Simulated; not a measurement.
# Preparing SiO2 (P3_121) as a host crystal, part 3 of 3

Aim: the runs on the perfect crystal SiO2 (P3_121) that a defect calculation needs first.

Plane-wave PAW DFT, LDA; relaxation of the host's cell and atoms (the session's first sound run).

So far: Set-up; Host cell relaxation; Defect free supercell relaxed in its symmetry.

### 4. Defect free supercell relaxed from displaced atoms

This step: plane-wave PAW DFT, LDA; relaxation of the defect-free supercell from random displacements, a test of the host's stability.

File pristine.rattled/input.yaml:

```yaml
crystal:
  lattice:
    - [-2.4341887804, 4.2161386429, 5.3668988617]
    - [4.8683775608, 0.0, 5.3668988617]
    - [4.8683775608, 8.4322772858, 0.0]
  atoms:
    - { symbol: Si, position: [0.0, 0.0, 0.2675055] }
    - { symbol: Si, position: [0.5, 0.5, 0.0175055] }
    - { symbol: Si, position: [0.0658278334, 0.6008388333, 0.1995805834] }
    - { symbol: Si, position: [0.5658278334, 0.1008388333, 0.4495805834] }
    - { symbol: Si, position: [0.4341721666, 0.8991611667, 0.2829139167] }
    - { symbol: Si, position: [0.9341721666, 0.3991611667, 0.0329139167] }
    - { symbol: O, position: [0.4573180403, 0.3217927839, 0.4769644292] }
    - { symbol: O, position: [0.9573180403, 0.8217927839, 0.2269644292] }
    - { symbol: O, position: [0.1940829, 0.9183612575, 0.3351959218] }
    - { symbol: O, position: [0.6940829, 0.4183612575, 0.0851959218] }
    - { symbol: O, position: [0.017265296, 0.4285121948, 0.3535065308] }
    - { symbol: O, position: [0.517265296, 0.9285121948, 0.1035065308] }
    - { symbol: O, position: [0.0426819597, 0.1782072161, 0.1165198414] }
    - { symbol: O, position: [0.5426819597, 0.6782072161, 0.3665198414] }
    - { symbol: O, position: [0.482734704, 0.0714878052, 0.3263952762] }
    - { symbol: O, position: [0.982734704, 0.5714878052, 0.0763952762] }
    - { symbol: O, position: [0.3059171, 0.5816387425, 0.1414180006] }
    - { symbol: O, position: [0.8059171, 0.0816387425, 0.3914180006] }
    - { symbol: Si, position: [0.0, 0.0, 0.7675054999] }
    - { symbol: Si, position: [0.5, 0.5, 0.5175054999] }
    - { symbol: Si, position: [0.0658278334, 0.6008388333, 0.6995805833] }
    - { symbol: Si, position: [0.5658278334, 0.1008388333, 0.9495805834] }
    - { symbol: Si, position: [0.4341721666, 0.8991611667, 0.7829139167] }
    - { symbol: Si, position: [0.9341721666, 0.3991611667, 0.5329139167] }
    - { symbol: O, position: [0.4573180403, 0.3217927839, 0.9769644292] }
    - { symbol: O, position: [0.9573180403, 0.8217927839, 0.7269644292] }
    - { symbol: O, position: [0.1940829, 0.9183612575, 0.8351959218] }
    - { symbol: O, position: [0.6940829, 0.4183612575, 0.5851959218] }
    - { symbol: O, position: [0.017265296, 0.4285121948, 0.8535065308] }
    - { symbol: O, position: [0.517265296, 0.9285121948, 0.6035065308] }
    - { symbol: O, position: [0.0426819597, 0.1782072161, 0.6165198414] }
    - { symbol: O, position: [0.5426819597, 0.6782072161, 0.8665198414] }
    - { symbol: O, position: [0.482734704, 0.0714878052, 0.8263952762] }
    - { symbol: O, position: [0.982734704, 0.5714878052, 0.5763952762] }
    - { symbol: O, position: [0.3059171, 0.5816387425, 0.6414180006] }
    - { symbol: O, position: [0.8059171, 0.0816387425, 0.8914180006] }
basis:
  ecutwfc: 420
  xc_grid: 2
hamiltonian:
  xc: lda
kpoints:
  mp_grid: { grid: [1, 1, 1] }
scf:
  occupations: { method: fermi_dirac, width: 0.01 }
  max_iter: 100
  lower_state_search: "off"
output:
  forces: true
relax:
  f_tol: 0.015
  max_steps: 120
  random_displacement: { amplitude: 0.06, seed: 75 }
checkpoint:
  write: "../pristine.rattled.run"
  compress: false
  write_wavefunctions: false
  write_every: 100000
```

Run with:

```sh
$ dft run input.yaml --threads 4 --pin off --max-ram 9420MiB --backend cpu --events-out ev --progress --plain --runs-dir out
```

Numbers of over 12 decimals in the logs are rounded to 6 here.

The log of the run:

```text
[...]
Crystal: 36 atoms, lattice volume = 440.639 Å³
Basis set: ecut = 420 eV, 8653 PW (Γ), exchange–correlation on 100×100×144 points (8 copies of the dense FFT grid, shifted against one another)
Bands: 132, of which v1, the nominal top of the filled ones, is band 96 counted from 1 (95 counted from 0)
Symmetry: 1 space group operations
k-points: 1
[...]
SCF iter   1: F=—  HF=-20670.477296 eV  |F-HF|=—  |Δ(HF+E_count)|=         —  Δρ=1.40e-2  dr2=7.61e-1  ethr=1.77e-3  ⟨swp⟩=7.0  Hψ=638  notcnv=0  defer=16
[...]
SCF iter   7: F=-20670.251922 eV  HF=-20670.251922 eV  |F-HF|=3.20e-7  |Δ(HF+E_count)|=   1.41e-6  Δρ=1.42e-5  dr2=7.73e-7  ethr=2.93e-9  ⟨swp⟩=4.0  Hψ=400  notcnv=0
SCF 1 converged in 7 iterations: F = -20670.251922 eV  dr2 = 7.73e-7
[...]
relax step   1: F+E_penalty+E_count = -20670.25192193 eV  Δ(F+E_penalty+E_count) = +0.000e0 eV  max|allowed force component| = 3.989e0 eV/Å  Δτ_max = 0.0000 Å  (7 SCF iters, dr2 threshold 5.63e-6 eV, accepted)
[...]
relax step   2: F+E_penalty+E_count = -20671.57382354 eV  Δ(F+E_penalty+E_count) = -1.322e0 eV  max|allowed force component| = 2.556e0 eV/Å  Δτ_max = 0.0368 Å  (5 SCF iters, dr2 threshold 1.00e-4 eV, accepted)
relax step   3: F+E_penalty+E_count = -20672.49973625 eV  Δ(F+E_penalty+E_count) = -9.259e-1 eV  max|allowed force component| = 7.071e-2 eV/Å  Δτ_max = 0.0667 Å  (6 SCF iters, dr2 threshold 1.00e-4 eV, accepted)
relax step   4: F+E_penalty+E_count = -20672.43461530 eV  Δ(F+E_penalty+E_count) = +6.512e-2 eV  max|allowed force component| = 4.172e-1 eV/Å  Δτ_max = 0.1115 Å  (8 SCF iters, dr2 threshold 3.12e-7 eV, rejected (line search))
relax step   5: F+E_penalty+E_count = -20672.50210854 eV  Δ(F+E_penalty+E_count) = -2.372e-3 eV  max|allowed force component| = 4.679e-2 eV/Å  Δτ_max = 0.0145 Å  (8 SCF iters, accepted)
SCF iter   1: F=—  HF=-20672.505334 eV  |F-HF|=—  |Δ(HF+E_count)|=         —  Δρ=1.53e-3  dr2=6.60e-3  ethr=4.52e-5  ⟨swp⟩=3.0  Hψ=263  notcnv=0  defer=32
[...]
SCF iter   7: F=-20672.502751 eV  HF=-20672.502751 eV  |F-HF|=6.73e-9  |Δ(HF+E_count)|=   2.24e-8  Δρ=2.29e-6  dr2=1.63e-8  ethr=5.21e-11  ⟨swp⟩=4.0  Hψ=400  notcnv=0
SCF 6 converged in 7 iterations: F = -20672.502751 eV  dr2 = 1.63e-8
relax step   6: F+E_penalty+E_count = -20672.50275088 eV  Δ(F+E_penalty+E_count) = -6.423e-4 eV  max|allowed force component| = 1.288e-2 eV/Å  Δτ_max = 0.0186 Å  (7 SCF iters, accepted)
SCF converged after 7 iterations
Free energy (F): -20672.502751 eV
[...]
Internal energy: -20672.502751 eV  (E = F + TS)
E sigma→0 (E₀):  -20672.502751 eV
Fermi energy:    5.292957 eV
[...]
--- Forces (eV/Å), atoms counted from 1 ---
  atom   1  Si    -0.00035647     0.00181307     0.00566631
  atom   2  Si    -0.00395721    -0.00233157     0.00494281
  atom   3  Si    -0.00054136     0.00769644    -0.00294600
  atom   4  Si     0.00644573    -0.00130840    -0.00486949
  atom   5  Si    -0.01074579     0.00122360    -0.00404399
  atom   6  Si     0.00671731     0.00283674    -0.00516265
  atom   7  O     -0.01175284     0.00415618    -0.00377471
  atom   8  O     -0.00635295     0.00482096     0.00643172
  atom   9  O     -0.00307293    -0.00590633    -0.00208982
  atom  10  O     -0.00149581    -0.00519130    -0.00336924
  atom  11  O      0.00730169    -0.00249954    -0.00062358
  atom  12  O      0.00377896    -0.00162574     0.00346456
  atom  13  O     -0.00448655     0.00243479    -0.00060776
  atom  14  O      0.00204464     0.00621572    -0.00364401
  atom  15  O      0.00572667    -0.00425452    -0.00456967
  atom  16  O      0.00447784    -0.00022487     0.00380193
  atom  17  O      0.00890125     0.00348381     0.00073676
  atom  18  O     -0.00292194     0.00798088     0.00118544
  atom  19  Si    -0.00015245    -0.00468472     0.00174679
  atom  20  Si    -0.00098312    -0.00561697     0.00643225
  atom  21  Si    -0.00502868     0.00092066     0.00427806
  atom  22  Si     0.00622907     0.00065768    -0.00673209
  atom  23  Si    -0.00563027     0.00059687     0.00951359
  atom  24  Si    -0.00295508    -0.00560161    -0.00195038
  atom  25  O     -0.00303883     0.00751229    -0.00421885
  atom  26  O      0.00005438     0.00452785     0.00177405
  atom  27  O      0.00379357    -0.00507767    -0.00069777
  atom  28  O     -0.00558141    -0.00263280    -0.00088179
  atom  29  O     -0.00084256     0.00393325    -0.00563302
  atom  30  O      0.00501967    -0.00735850     0.00395242
  atom  31  O     -0.00309873     0.00481304    -0.00333905
  atom  32  O     -0.00373994    -0.00493940     0.00066400
  atom  33  O      0.00325753    -0.01287634    -0.00173745
  atom  34  O      0.01050043    -0.00302154     0.00444617
  atom  35  O      0.00409301     0.00215204    -0.00232423
  atom  36  O     -0.00161110     0.00738189     0.00419788
  max |Σ_I F_I| component: 1.92e-5 eV/Å
--- Relaxed structure (6 steps of the walk, 5 accepted, 0 SCFs on fresh bases) ---
  F+E_penalty+E_count = -20672.50275088 eV   max|allowed force component| = 1.288e-2 eV/Å
  atoms:
    - { symbol: Si, position: [-0.001573, 6.316545321692992e-5, 0.267495] }
    - { symbol: Si, position: [0.498553, 0.499936, 0.017721] }
    - { symbol: Si, position: [0.065013, 0.600710, 0.199942] }
    - { symbol: Si, position: [0.565144, 0.100895, 0.450175] }
    - { symbol: Si, position: [0.433067, 0.899411, 0.283248] }
    - { symbol: Si, position: [0.933279, 0.399058, 0.032944] }
    - { symbol: O, position: [0.455565, 0.320778, 0.479152] }
    - { symbol: O, position: [0.955376, 0.820594, 0.228911] }
    - { symbol: O, position: [0.193263, 0.918474, 0.334053] }
    - { symbol: O, position: [0.693462, 0.418023, 0.084199] }
    - { symbol: O, position: [0.018303, 0.427886, 0.353818] }
    - { symbol: O, position: [0.518362, 0.928280, 0.104124] }
    - { symbol: O, position: [0.040687, 0.177263, 0.115881] }
    - { symbol: O, position: [0.540420, 0.677593, 0.366228] }
    - { symbol: O, position: [0.481229, 0.071287, 0.327558] }
    - { symbol: O, position: [0.981459, 0.571007, 0.077173] }
    - { symbol: O, position: [0.304894, 0.583219, 0.141261] }
    - { symbol: O, position: [0.804915, 0.083757, 0.390979] }
    - { symbol: Si, position: [-0.001427, -6.251647021839654e-5, 0.767499] }
    - { symbol: Si, position: [0.498547, 0.500216, 0.517784] }
    - { symbol: Si, position: [0.065179, 0.600871, 0.699873] }
    - { symbol: Si, position: [0.565199, 0.100742, 0.950062] }
    - { symbol: Si, position: [0.433289, 0.898992, 0.783214] }
    - { symbol: Si, position: [0.933455, 0.399112, 0.532966] }
    - { symbol: O, position: [0.455719, 0.320828, 0.978609] }
    - { symbol: O, position: [0.955439, 0.820849, 0.728536] }
    - { symbol: O, position: [0.193535, 0.917827, 0.833939] }
    - { symbol: O, position: [0.693557, 0.418569, 0.584129] }
    - { symbol: O, position: [0.018025, 0.428300, 0.853776] }
    - { symbol: O, position: [0.518749, 0.927997, 0.604072] }
    - { symbol: O, position: [0.040734, 0.177388, 0.616071] }
    - { symbol: O, position: [0.540786, 0.677425, 0.866369] }
    - { symbol: O, position: [0.481265, 0.070947, 0.827565] }
    - { symbol: O, position: [0.982146, 0.570955, 0.576922] }
    - { symbol: O, position: [0.305063, 0.583539, 0.641456] }
    - { symbol: O, position: [0.805047, 0.083248, 0.891140] }
```

It took 6.9 s on 4 threads of Arm Neoverse V1, shared host; peak memory 0.46 GiB; 25 s of CPU time.

Relaxation path:

```
step  energy less that of the first step (eV)  largest force component (eV/Å)
   1                                   0.0000                          3.9892
   2                                  -1.3219                          2.5555
   3                                  -2.2478                          0.0707
   4                                  -2.1827                          0.4172
   5                                  -2.2502                          0.0468
   6                                  -2.2508                          0.0129
```

Relaxation step 4 was tried and not accepted.

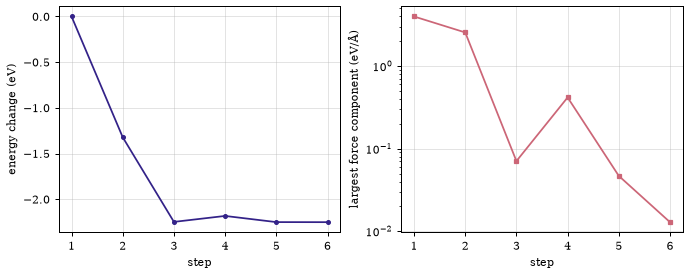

Energy and largest force along the relaxation.

The atoms that moved most (Å, from the sites as typed, ahead of the random displacement, the mean shift of all atoms taken out):

```
atom      dx      dy      dz  length
 O30  -0.006   0.013   0.011   0.018
  O7   0.007   0.013  -0.009   0.017
 O13  -0.006  -0.012  -0.010   0.017
 O12  -0.004   0.012   0.010   0.016
  O8   0.005   0.010  -0.011   0.016
 O18   0.008  -0.006   0.012   0.015
 O27  -0.010  -0.011   0.000   0.015
 O31  -0.004  -0.010  -0.009   0.014
```

The relaxed structure:

```xyz
36
Lattice="-2.4342 4.2161 5.3669 4.8684 0.0000 5.3669 4.8684 8.4323 0.0000" Properties=species:S:1:pos:R:3 pbc="T T T"
Si    1.3064    2.2490   -0.0081
Si    1.3066    2.2514    5.3588
Si    3.7396    1.9601    3.5729
Si    1.3072    6.1787    3.5746
Si    4.7035    4.2143    7.1513
Si   -0.1686    4.2126    7.1505
O     2.7854    5.9611    4.1666
O     2.7838    5.9582    9.5315
O     5.6273    3.6316    5.9666
O     0.7570    3.6337    5.9652
O     3.7611    3.0607    2.3947
O     3.7643    3.0635    7.7640
O     1.3281    1.1487    1.1697
O     3.7662    5.3666    6.5370
O     0.7703    4.7910    2.9653
O     0.7665    4.7887    8.3319
O     2.7849    2.4766    4.7664
O     0.3519    6.6905    4.7694
Si    3.7396    6.4657   -0.0080
Si    3.7424    6.4680    5.3603
Si    6.1739    6.1763    3.5746
Si    3.7399   10.3941    3.5740
Si    7.1349    8.4311    7.1502
Si    2.2655    8.4297    7.1518
O     5.2168   10.1733    4.1676
O     5.2173   10.1715    9.5332
O     8.0572    7.8480    5.9646
O     3.1933    7.8497    5.9687
O     6.1978    7.2753    2.3954
O     6.1960    7.2808    7.7645
O     3.7637    5.3666    1.1706
O     6.1994    9.5855    6.5380
O     3.2028    9.0073    2.9637
O     3.1976    9.0056    8.3353
O     5.2212    6.6951    4.7690
O     2.7841   10.9085    4.7674
```

The relaxation ends 63 meV an atom lower than the displaced start, with a largest force component of 0.013 eV/Å.

### 5. Host on a dense mesh

This step: plane-wave PAW DFT, LDA; single point of the defect-free host, a test of the k-point sampling.

System of this step: SiO2 (P3_121). It takes space group P3_121 (No. 152, trigonal). Conventional cell: a = 4.868 Å, b = 4.868 Å, c = 5.367 Å, α = 90.00°, β = 90.00°, γ = 120.00°. Nearest to Si lie 4 O at 1.61 Å. Nearest to O lie 2 Si at 1.61 Å. Farther neighbours and most contacts between anions are not listed.

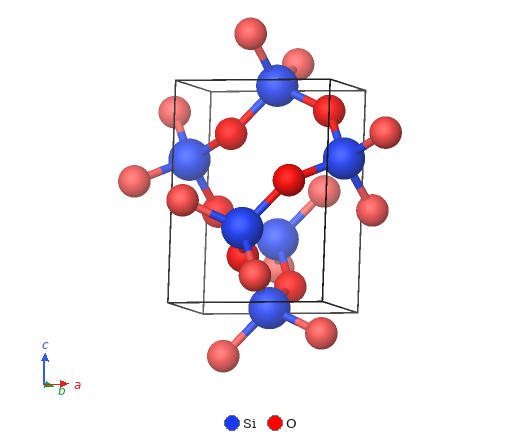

The cell of this step (silicon blue, oxygen red). Some periodic images of atoms are drawn too.

File dense/input.yaml:

```yaml
crystal:
  lattice:
    - [4.8683775608, 0.0, 0.0]
    - [-2.4341887804, 4.2161386429, 0.0]
    - [0.0, 0.0, 5.3668988617]
  atoms:
    - { symbol: Si, position: [0.5350109999, 0.5350109999, 0.0] }
    - { symbol: Si, position: [0.0, 0.4649890001, 0.6666666667] }
    - { symbol: Si, position: [0.4649890001, 0.0, 0.3333333333] }
    - { symbol: O, position: [0.2757216424, 0.4112468989, 0.7791108242] }
    - { symbol: O, position: [0.5887531011, 0.8644747436, 0.1124441575] }
    - { symbol: O, position: [0.1355252564, 0.7242783576, 0.4457774908] }
    - { symbol: O, position: [0.4112468989, 0.2757216424, 0.2208891758] }
    - { symbol: O, position: [0.7242783576, 0.1355252564, 0.5542225092] }
    - { symbol: O, position: [0.8644747436, 0.5887531011, 0.8875558425] }
basis:
  ecutwfc: 420
  xc_grid: 2
hamiltonian:
  xc: lda
kpoints:
  mp_grid: { grid: [7, 7, 5] }
scf:
  occupations: { method: fermi_dirac, width: 0.01 }
  max_iter: 100
  lower_state_search: "off"
checkpoint:
  write: "../dense.run"
  compress: false
  write_wavefunctions: false
  write_every: 100000
```

The log of the run:

```text
[...]
Crystal: 9 atoms, lattice volume = 110.160 Å³
Basis set: ecut = 420 eV, 2171 PW (Γ), exchange–correlation on 72×72×72 points (8 copies of the dense FFT grid, shifted against one another)
Bands: 33, of which v1, the nominal top of the filled ones, is band 24 counted from 1 (23 counted from 0)
Symmetry: 6 space group operations
[...]
k-points: 32 of 245 (time reversal used)
[...]
SCF iter   1: F=—  HF=-5168.215875 eV  |F-HF|=—  |Δ(HF+E_count)|=         —  Δρ=1.38e-2  dr2=1.88e-1  ethr=1.77e-3  ⟨swp⟩=7.2  Hψ=5579  notcnv=0
[...]
SCF iter   6: F=-5168.160628 eV  HF=-5168.160628 eV  |F-HF|=2.88e-8  |Δ(HF+E_count)|=   2.55e-7  Δρ=4.93e-6  dr2=2.56e-8  ethr=2.08e-10  ⟨swp⟩=2.1  Hψ=1922  notcnv=0
SCF 1 converged in 6 iterations: F = -5168.160628 eV  dr2 = 2.56e-8
[...]
SCF converged after 6 iterations
Free energy (F): -5168.160628 eV
[...]
Internal energy: -5168.160628 eV  (E = F + TS)
E sigma→0 (E₀):  -5168.160628 eV
Fermi energy:    5.372167 eV
[...]
```

The job ended after 2.3 s (4 threads; peak memory 0.37 GiB; 8.7 s of CPU time).

Reading the cycles: dr2 is the Hartree energy of the density residual (eV), the measure of convergence; HF is the Harris–Foulkes estimate of the energy, which meets the free energy F at convergence.

### 6. Defect free supercell at the zone centre

System of this step: SiO2 (P3_121). The structure is trigonal, space group P3_121 (No. 152). The conventional cell has a = 4.868 Å, b = 4.868 Å, c = 5.367 Å, α = 90.00°, β = 90.00°, γ = 120.00°. Si has 4 O at 1.61 Å nearest. Nearest to Si lie 4 O at 1.61 Å. Nearest to O lie 2 Si at 1.61 Å. O has 2 Si at 1.61 Å nearest. Nearest to O lie 2 Si at 1.61 Å. Farther neighbours and most contacts between anions are not listed.

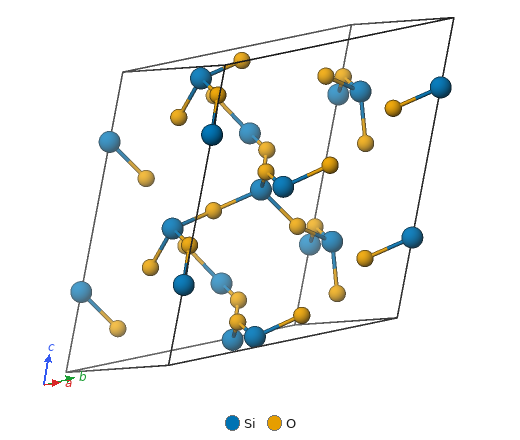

The cell of this step (silicon blue, oxygen orange). Some periodic images of atoms are drawn too.

pristine.sampling_gamma/input.yaml, as its differences from pristine.rattled/input.yaml of step 4:

```diff
@@ -53,10 +53,4 @@
   lower_state_search: "off"
-output:
-  forces: true
-relax:
-  f_tol: 0.015
-  max_steps: 120
-  random_displacement: { amplitude: 0.06, seed: 75 }
 checkpoint:
-  write: "../pristine.rattled.run"
+  write: "../pristine.sampling_gamma.run"
   compress: false
```

The log of the run:

```text
[...]
Crystal: 36 atoms, lattice volume = 440.639 Å³
Basis set: ecut = 420 eV, 8653 PW (Γ), exchange–correlation on 100×100×144 points (8 copies of the dense FFT grid, shifted against one another)
Bands: 132, of which v1, the nominal top of the filled ones, is band 96 counted from 1 (95 counted from 0)
Symmetry: 4 space group operations
[...]
k-points: 1
[...]
SCF iter   1: F=—  HF=-20672.711187 eV  |F-HF|=—  |Δ(HF+E_count)|=         —  Δρ=1.36e-2  dr2=7.24e-1  ethr=1.77e-3  ⟨swp⟩=6.0  Hψ=589  notcnv=0  defer=12
[...]
SCF iter   7: F=-20672.498461 eV  HF=-20672.498461 eV  |F-HF|=6.78e-8  |Δ(HF+E_count)|=   1.62e-7  Δρ=4.93e-6  dr2=7.71e-8  ethr=5.21e-11  ⟨swp⟩=2.0  Hψ=311  notcnv=0
SCF 1 converged in 7 iterations: F = -20672.498461 eV  dr2 = 7.71e-8
[...]
SCF converged after 7 iterations
Free energy (F): -20672.498461 eV
[...]
Internal energy: -20672.498461 eV  (E = F + TS)
E sigma→0 (E₀):  -20672.498461 eV
Fermi energy:    5.292498 eV
[...]
```

Elapsed: 1.2 s, on 4 threads; peak memory 0.45 GiB.

### 7. Outcome

```yaml
primitive_cell_vectors_lengths: 4.868, 4.868, 5.367 Å
supercell_relaxed_in_its_symmetry_less_the_displaced_and_relaxed_one: 0.000 eV
energy_an_atom_at_the_zone_centre_alone_less_that_on_the_dense_mesh: 0.004 eV
```

In words: Step 2: The cell shrank by 3.1 % in volume. Step 2: First to last step the energy falls by 0.014 eV, across changes of basis; the largest move, 0.049 Å, is that of O6 and 5 other atoms alike. Step 4: The energy fell by 2.251 eV from the randomly displaced start; against the sites as typed, O30 ends farthest off, by 0.02 Å, once the mean shift is taken out. The displaced cell ends within 0.01 eV of the symmetric one relaxed in its symmetry, so no lower structure shows in this supercell. All at zero temperature.

[Logs are printed without paths, hosts, clocks, repeated set-up lines and the standing remarks that a program may print on its own settings, such as how far it seeks lower states.]

[Hosts, paths, dates, database ids (printed as entryN), source tags and the programs' standing remarks are cut or masked in the printed files.]

[Runs of the host that timed out are not shown.]

[For some hosts the program warned that the k-mesh of the response run may be too coarse for force constants and the static dielectric constant; such warnings are not always shown.]
